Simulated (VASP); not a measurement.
# A VASP study of VN (Uakitite) (PBE + D3(BJ) + U): structure first, properties next, part 3 of 10

Wanted: the relaxed cell of VN (Uakitite) and its properties. Left out of this account: 1 further run (relaxation: it shows nothing beyond the runs told). The start is a cell from a database of measured crystal structures.

VASP 6.6.1, plane waves and PAW; the level of theory is named at each step.

So far, gap on the k-mesh (eV): step 3 (magnetic order: antiferromagnetic, q = (0, 0, 1/2)) 0.466.

**4. Magnetic order: antiferromagnetic, q = (1/2, 1/2, 0)**

Level of this step: PBE with D3(BJ), DFT+U (V d 4 eV), spin-polarised from an antiferromagnetic start; plane waves and PAW (V_sv, N) (VASP).

Next, a pattern with opposite moments, which needs a doubled cell; q is given in the reciprocal vectors of the primitive cell.

The input, INCAR:

```
SYSTEM = VN
PREC = Accurate
ENCUT = 520
EDIFF = 1E-06
NELM = 100
ISMEAR = 0
SIGMA = 0.05
LREAL = .FALSE.
ALGO = Normal
GGA = PE
IVDW = 12
NBANDS = 26
ISPIN = 2
MAGMOM = 2 -2 0 0
LDAU = .TRUE.
LDAUTYPE = 2
LDAUL = 2 -1
LDAUU = 4 0
LDAUJ = 0 0
LDAUPRINT = 1
LASPH = .TRUE.
LMAXMIX = 4
LORBIT = 11
LWAVE = .FALSE.
LCHARG = .FALSE.
KPAR = 4
ISIF = 2
```

The input, POSCAR:

```
VN
1.0
    0.0000000000      4.1280000000      4.1280000000
    2.0640000000      2.0640000000      4.1280000000
    2.0640000000      2.0640000000      0.0000000000
V N
2 2
Direct
    0.0000000000      0.0000000000      0.0000000000
    0.5000000000      0.0000000000      0.0000000000
    0.0000000000      0.5000000000      0.5000000000
    0.5000000000      0.5000000000      0.5000000000
```

The input, KPOINTS:

```
Automatic mesh
0
Gamma
9 9 9
0 0 0
```

PAW data sets: V_sv and N (PBE family, release 64).

Command:

```
$ mpirun -np 4 vasp_std
```

Log:

```text
[... set-up lines as in an earlier step ...]
 entering main loop
       N       E                     dE             d eps       ncg     rms          rms(c)
DAV:   1     0.439189619295E+03    0.43919E+03   -0.20073E+04  7800   0.160E+03
DAV:   2    -0.872223725628E+01   -0.44791E+03   -0.43163E+03  7974   0.499E+02
DAV:   3    -0.404351812220E+02   -0.31713E+02   -0.30981E+02  8782   0.133E+02
DAV:   4    -0.412332374676E+02   -0.79806E+00   -0.79529E+00  9074   0.201E+01
DAV:   5    -0.412416704416E+02   -0.84330E-02   -0.84252E-02  9164   0.216E+00    0.418E+01
DAV:   6    -0.317689771605E+02    0.94727E+01   -0.71110E+01  9716   0.737E+01    0.144E+01
DAV:   7    -0.312247379822E+02    0.54424E+00   -0.16048E+01  8620   0.375E+01    0.138E+01
DAV:   8    -0.313839332990E+02   -0.15920E+00   -0.11952E+00  8268   0.739E+00    0.862E+00
DAV:   9    -0.315182811260E+02   -0.13435E+00   -0.11636E+00  8540   0.744E+00    0.198E+00
DAV:  10    -0.315529684831E+02   -0.34687E-01   -0.17371E-01  8054   0.441E+00    0.909E-01
DAV:  11    -0.315703212783E+02   -0.17353E-01   -0.15897E-02  8372   0.101E+00    0.518E-01
DAV:  12    -0.315718039682E+02   -0.14827E-02   -0.42698E-03  8014   0.530E-01    0.478E-01
DAV:  13    -0.315738135275E+02   -0.20096E-02   -0.26900E-03  8572   0.472E-01    0.256E-01
DAV:  14    -0.315743784280E+02   -0.56490E-03   -0.12277E-03  8330   0.259E-01    0.114E-01
DAV:  15    -0.315744749335E+02   -0.96505E-04   -0.29882E-04  9246   0.113E-01    0.402E-02
DAV:  16    -0.315744738000E+02    0.11336E-05   -0.38894E-05  8140   0.547E-02    0.238E-02
DAV:  17    -0.315744750394E+02   -0.12394E-05   -0.46479E-06  6762   0.209E-02    0.107E-02
DAV:  18    -0.315744750919E+02   -0.52466E-07   -0.44146E-06  7054   0.174E-02
   1 F= -.33401682E+02 E0= -.33400917E+02  d E =-.153104E-02  mag=     0.0000
```

Elapsed: 1.7 min, on 4 MPI ranks of AMD EPYC 7R43, shared host; peak memory 1.1 GiB.

OUTCAR, selected parts (step 4):

```text
  LATTYP: Found a simple tetragonal cell.
 ALAT       =     2.9189367927
 C/A-ratio  =     1.4142135624

 Subroutine GETGRP returns: Found 16 space group operations
 (whereof 16 operations were pure point group operations)

The static configuration has the point symmetry D_4h.

 Found     75 irreducible k-points:

   k-points           NKPTS =     75   k-points in BZ     NKDIM =     75   number of bands    NBANDS=     26

   dimension x,y,z NGX =    48 NGY =   40 NGZ =   24
   dimension x,y,z NGXF=    96 NGYF=   80 NGZF=   48

   ENCUT  =  520.0 eV  38.22 Ry    6.18 a.u.  10.85  9.40  5.43*2*pi/ulx,y,z

   NELECT =      36.0000    total number of electrons

atom =   1  type =  1  l = 2

 onsite density matrix

spin component  1

  0.1667  0.0000  0.0000 -0.0000  0.0000
  0.0000  0.8494 -0.0000  0.0000  0.0000
  0.0000 -0.0000  0.2357  0.0000 -0.0000
 -0.0000  0.0000  0.0000  0.8494  0.0000
  0.0000  0.0000 -0.0000  0.0000  0.2680

spin component  2

  0.1160 -0.0000  0.0000  0.0000 -0.0000
 -0.0000  0.0737 -0.0000 -0.0000 -0.0000
  0.0000 -0.0000  0.2220  0.0000 -0.0000
  0.0000 -0.0000  0.0000  0.0737 -0.0000
 -0.0000 -0.0000 -0.0000 -0.0000  0.2488

 occupancies and eigenvectors

  o =  0.0737  v =  0.0000  0.0000  0.0000  0.0000  0.0000  0.0000  0.9907 -0.0000 -0.1362 -0.0000      0.0000  0.0000  0.0000  0.0000  0.0000  0.0000  0.0000  0.0000  0.0000  0.0000
  o =  0.0737  v =  0.0000  0.0000  0.0000  0.0000  0.0000  0.0000 -0.1362  0.0000 -0.9907  0.0000      0.0000  0.0000  0.0000  0.0000  0.0000  0.0000  0.0000  0.0000  0.0000  0.0000
  o =  0.1160  v =  0.0000  0.0000  0.0000  0.0000  0.0000  1.0000  0.0000  0.0000  0.0000  0.0000      0.0000  0.0000  0.0000  0.0000  0.0000  0.0000  0.0000  0.0000  0.0000  0.0000
  o =  0.1667  v =  1.0000  0.0000  0.0000  0.0000  0.0000  0.0000  0.0000  0.0000  0.0000  0.0000      0.0000  0.0000  0.0000  0.0000  0.0000  0.0000  0.0000  0.0000  0.0000  0.0000
  o =  0.2220  v =  0.0000  0.0000  0.0000  0.0000  0.0000  0.0000 -0.0000 -1.0000 -0.0000 -0.0000      0.0000  0.0000  0.0000  0.0000  0.0000  0.0000  0.0000  0.0000  0.0000  0.0000
  o =  0.2357  v =  0.0000 -0.0000 -1.0000  0.0000  0.0000  0.0000  0.0000  0.0000  0.0000  0.0000      0.0000  0.0000  0.0000  0.0000  0.0000  0.0000  0.0000  0.0000  0.0000  0.0000
  o =  0.2488  v =  0.0000  0.0000  0.0000  0.0000  0.0000  0.0000 -0.0000  0.0000 -0.0000 -1.0000      0.0000  0.0000  0.0000  0.0000  0.0000  0.0000  0.0000  0.0000  0.0000  0.0000
  o =  0.2680  v =  0.0000  0.0000  0.0000  0.0000  1.0000  0.0000  0.0000  0.0000  0.0000  0.0000      0.0000  0.0000  0.0000  0.0000  0.0000  0.0000  0.0000  0.0000  0.0000  0.0000
  o =  0.8494  v =  0.0000 -0.4871  0.0000 -0.8733  0.0000  0.0000  0.0000  0.0000  0.0000  0.0000      0.0000  0.0000  0.0000  0.0000  0.0000  0.0000  0.0000  0.0000  0.0000  0.0000
  o =  0.8494  v =  0.0000 -0.8733  0.0000  0.4871 -0.0000  0.0000  0.0000  0.0000  0.0000  0.0000      0.0000  0.0000  0.0000  0.0000  0.0000  0.0000  0.0000  0.0000  0.0000  0.0000

atom =   2  type =  1  l = 2

 onsite density matrix

spin component  1

  0.1160  0.0000  0.0000 -0.0000  0.0000
  0.0000  0.0737 -0.0000  0.0000 -0.0000
  0.0000 -0.0000  0.2220  0.0000 -0.0000
 -0.0000  0.0000  0.0000  0.0737 -0.0000
  0.0000 -0.0000 -0.0000 -0.0000  0.2488

spin component  2

  0.1667 -0.0000  0.0000  0.0000  0.0000
 -0.0000  0.8494 -0.0000  0.0000  0.0000
  0.0000 -0.0000  0.2357 -0.0000 -0.0000
  0.0000  0.0000 -0.0000  0.8494  0.0000
  0.0000  0.0000 -0.0000  0.0000  0.2680

 occupancies and eigenvectors

  o =  0.0737  v =  0.0000 -0.9830  0.0000  0.1835  0.0000  0.0000  0.0000  0.0000  0.0000  0.0000      0.0000  0.0000  0.0000  0.0000  0.0000  0.0000  0.0000  0.0000  0.0000  0.0000
  o =  0.0737  v =  0.0000  0.1835 -0.0000  0.9830  0.0000  0.0000  0.0000  0.0000  0.0000  0.0000      0.0000  0.0000  0.0000  0.0000  0.0000  0.0000  0.0000  0.0000  0.0000  0.0000
  o =  0.1160  v =  1.0000  0.0000  0.0000  0.0000  0.0000  0.0000  0.0000  0.0000  0.0000  0.0000      0.0000  0.0000  0.0000  0.0000  0.0000  0.0000  0.0000  0.0000  0.0000  0.0000
  o =  0.1667  v =  0.0000  0.0000  0.0000  0.0000  0.0000  1.0000  0.0000  0.0000  0.0000  0.0000      0.0000  0.0000  0.0000  0.0000  0.0000  0.0000  0.0000  0.0000  0.0000  0.0000
  o =  0.2220  v =  0.0000  0.0000  1.0000 -0.0000  0.0000  0.0000  0.0000  0.0000  0.0000  0.0000      0.0000  0.0000  0.0000  0.0000  0.0000  0.0000  0.0000  0.0000  0.0000  0.0000
  o =  0.2357  v =  0.0000  0.0000  0.0000  0.0000  0.0000  0.0000 -0.0000  1.0000  0.0000  0.0000      0.0000  0.0000  0.0000  0.0000  0.0000  0.0000  0.0000  0.0000  0.0000  0.0000
  o =  0.2488  v =  0.0000  0.0000  0.0000  0.0000 -1.0000  0.0000  0.0000  0.0000  0.0000  0.0000      0.0000  0.0000  0.0000  0.0000  0.0000  0.0000  0.0000  0.0000  0.0000  0.0000
  o =  0.2680  v =  0.0000  0.0000  0.0000  0.0000  0.0000  0.0000  0.0000  0.0000  0.0000 -1.0000      0.0000  0.0000  0.0000  0.0000  0.0000  0.0000  0.0000  0.0000  0.0000  0.0000
  o =  0.8494  v =  0.0000  0.0000  0.0000  0.0000  0.0000  0.0000  0.8352  0.0000 -0.5500 -0.0000      0.0000  0.0000  0.0000  0.0000  0.0000  0.0000  0.0000  0.0000  0.0000  0.0000
  o =  0.8494  v =  0.0000  0.0000  0.0000  0.0000  0.0000  0.0000  0.5500  0.0000  0.8352  0.0000      0.0000  0.0000  0.0000  0.0000  0.0000  0.0000  0.0000  0.0000  0.0000  0.0000

 E-fermi :  11.1970

 spin component 1
 k-point     1 :       0.0000    0.0000    0.0000
  band No.  band energies     occupation
    ...
     15       9.2352      1.00000
     16       9.2352      1.00000
     17      10.0063      1.00000
     18      10.0063      1.00000
     19      10.1587      1.00000
     20      11.6019      0.00000
     21      12.0212      0.00000
     22      12.8202      0.00000
     23      13.4252      0.00000
     24      15.1321      0.00000
    ...

 k-point     2 :       0.1111    0.0000    0.0000
  band No.  band energies     occupation
    ...
     15       9.0534      1.00000
     16       9.2067      1.00000
     17       9.2772      1.00000
     18      10.0267      1.00000
     19      10.5084      1.00000
     20      12.0508      0.00000
     21      12.9941      0.00000
     22      13.1611      0.00000
     23      14.0142      0.00000
     24      15.1070      0.00000
    ...

 k-point     3 :       0.2222    0.0000    0.0000
  band No.  band energies     occupation
    ...
     14       7.5260      1.00000
     15       8.1015      1.00000
     16       8.1341      1.00000
     17       9.3867      1.00000
     18      11.0279      1.00000
     19      11.2073      0.38610
     20      12.7754      0.00000
     21      13.7804      0.00000
     22      14.5782      0.00000
     23      15.0398      0.00000
    ...

 k-point     4 :       0.3333    0.0000    0.0000
  band No.  band energies     occupation
    ...
     13       6.0797      1.00000
     14       6.8978      1.00000
     15       7.2671      1.00000
     16       7.5065      1.00000
     17       9.5170      1.00000
     18      11.4595      0.00000
     19      12.3889      0.00000
     20      13.6048      0.00000
     21      14.3764      0.00000
     22      14.9565      0.00000
    ...

 Edisp (eV)   -1.82721

  Total       3.61973     3.61973     9.73742     0.00000    -0.00000     0.00000
  in kB     164.89118   164.89118   443.57318     0.00000    -0.00000     0.00000
  external pressure =      257.79 kB  Pullay stress =        0.00 kB

  energy-cutoff  :      520.00
  volume of cell :       35.17
      direct lattice vectors                 reciprocal lattice vectors
     0.000000000  4.128000000  4.128000000    -0.242248062  0.242248062  0.000000000
     2.064000000  2.064000000  4.128000000     0.242248062 -0.242248062  0.242248062
     2.064000000  2.064000000  0.000000000     0.242248062  0.242248062 -0.242248062

 POSITION                                       TOTAL-FORCE (eV/Angst)
 -----------------------------------------------------------------------------------
      0.00000      0.00000      0.00000        -0.000000     -0.000000     -0.000000
      0.00000      2.06400      2.06400         0.000000     -0.000000      0.000000
      2.06400      2.06400      2.06400         0.000000      0.000000     -0.000000
      2.06400      4.12800      4.12800         0.000000      0.000000      0.000000
 -----------------------------------------------------------------------------------
    total drift:                                0.000000      0.000000      0.000000

  FREE ENERGIE OF THE ION-ELECTRON SYSTEM (eV)
  ---------------------------------------------------
  free  energy   TOTEN  =       -33.4016820223 eV

  energy  without entropy=      -33.4001509808  energy(sigma->0) =      -33.40091650

 total charge
# of ion       s       p       d       tot
------------------------------------------
    1        2.253   6.294   3.070  11.617
    2        2.253   6.294   3.070  11.617
    3        1.242   2.579   0.000   3.820
    4        1.242   2.579   0.000   3.820
--------------------------------------------------
tot          6.990  17.744   6.140  30.874

 magnetization (x)
# of ion       s       p       d       tot
------------------------------------------
    1        0.007   0.016   1.629   1.652
    2       -0.007  -0.016  -1.629  -1.652
    3        0.003   0.041   0.000   0.043
    4       -0.003  -0.041   0.000  -0.043
--------------------------------------------------
tot          0.000   0.000   0.000   0.000

[... 6 further parts left out ...]
```

At this level the cell is under a pressure of 25.8 GPa, so at these settings it is away from equilibrium.

Numbers from this step:

```yaml
scf_cycles: 18
irreducible_k_points: 75
symmetry_operations: 16
free_energy_toten: -33.40 eV
energy_at_zero_smearing: -33.40 eV
fermi_energy: 11.20 eV
pressure: 25.78 GPa
metallic: yes
```

Spin moment in the PAW sphere by atom:

| atom | spin moment in the PAW sphere (μB) |
| --- | --- |
| V1 | 1.65 |
| V2 | -1.65 |
| N3 | 0.04 |
| N4 | -0.04 |

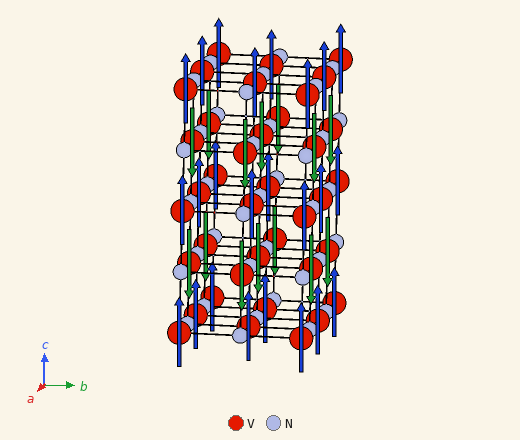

Spin moment in the PAW sphere as arrows, the longest 1.65 μB. Up and down stand for the sign. Arrows give size and sign along the axis of quantisation, drawn up and down the page. The two directions have two colours. 2×1×2 conventional cells are drawn. Some periodic images of atoms are drawn too.

The energy lies -200.3 meV an atom from the first pattern. The run ends antiferromagnetic with a largest moment of 1.65 μB, and the mesh shows no gap.

**5. The orders side by side**

This step: collinear orders at PBE, DFT+U (V d 4 eV); plane waves and PAW (VASP 6.6.1).

This step runs nothing: it gathers the runs above.

Patterns, by row:

| start | atoms | energy less that of the first (meV/atom) | largest site moment (μB) | end state |
| --- | --- | --- | --- | --- |
| ferromagnetic | 2 | 0 | 1.84 | ferromagnetic |
| antiferromagnetic, q = (0, 0, 1/2) | 4 | -245 | 1.76 | antiferromagnetic |
| antiferromagnetic, q = (1/2, 1/2, 0) | 4 | -200.3 | 1.65 | antiferromagnetic |

The session goes on in the lowest magnetic state found: antiferromagnetic, q = (0, 0, 1/2). The next one lies 44.6 meV an atom higher.

(Continued in part 4 of 10.)

[Lines on the potential files, build, host, timing and source positions are cut from VASP's logs without a mark.]

[Logs are printed without paths, hosts, clocks, repeated set-up lines and the standing remarks that a program may print on its own settings, such as how far it seeks lower states.]

[Hosts, paths, dates, database ids (printed as entryN), source tags and the programs' standing remarks are cut or masked in the printed files.]

[A measured line is paired with the nearest computed mode of its activity, which favours agreement.]

[In band tables of VASP the shares of atoms and orbitals are scaled to a sum of 1 inside the atoms' spheres.]
